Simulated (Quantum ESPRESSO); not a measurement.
# The N K edge of Ta₂N: what the core hole does

Ta₂N in the trigonal space group P3̄m1, with a = 3.113 Å and c = 4.870 Å. Nearest to the absorbing atom are six Ta at 2.18 Å. Quantum ESPRESSO's XSpectra gave the spectrum, with PBE and dipole transitions into the empty bands. Each line is drawn as a Lorentzian of 0.4 eV half width that widens to 1.75 eV at 25 eV.

Both curves are for the same site and scaled to the same mean over the first 17 eV, so a change of the whole doesn't show. Each counts energy from its own Fermi level.

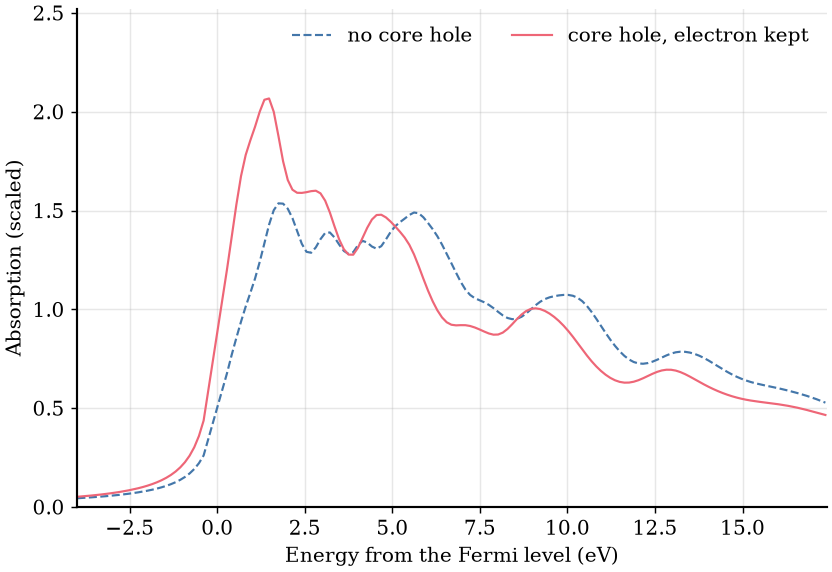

With the hole, the first 6 eV of the scaled curve hold 18 % more weight than without it. Point by point the curves differ by up to 37 % of the greatest height. One expects this: the hole pulls the empty states of its own atom down. A strong maximum moves from 1.8 to 1.4 eV and grows to 1.3 times its height. The cell is small for a core hole: its images are 5.8 Å away. At the upper end the intensity may be too low, as the partial waves used there are incomplete. The structure is taken as given: this run doesn't tell whether it is the form that the compound takes at room conditions.

Unless a measurement is named, the values are calculated.

Wall times of the underlying runs (PBE, Ta2N, cutoff 46 Ry), all on 4 MPI ranks of Arm Neoverse V1, shared host:

| program | run | atoms | k-mesh | core hole | wall time |
| --- | --- | --- | --- | --- | --- |
| Quantum ESPRESSO's pw.x | SCF | 3 | 10×10×6 | – | 11 s |
| Quantum ESPRESSO's xspectra.x | absorption spectrum | 3 | 11×11×6 | – | 76 s |
| Quantum ESPRESSO's pw.x | SCF | 12 | 6×6×6 | XCH | 4.6 min |
| Quantum ESPRESSO's xspectra.x | absorption spectrum | 12 | 6×6×6 | XCH | 11 min |

Each time is that of one step. Some steps read the files of earlier runs, which need not all be listed here.

[This study's Quantum ESPRESSO runs used version 7.5.]
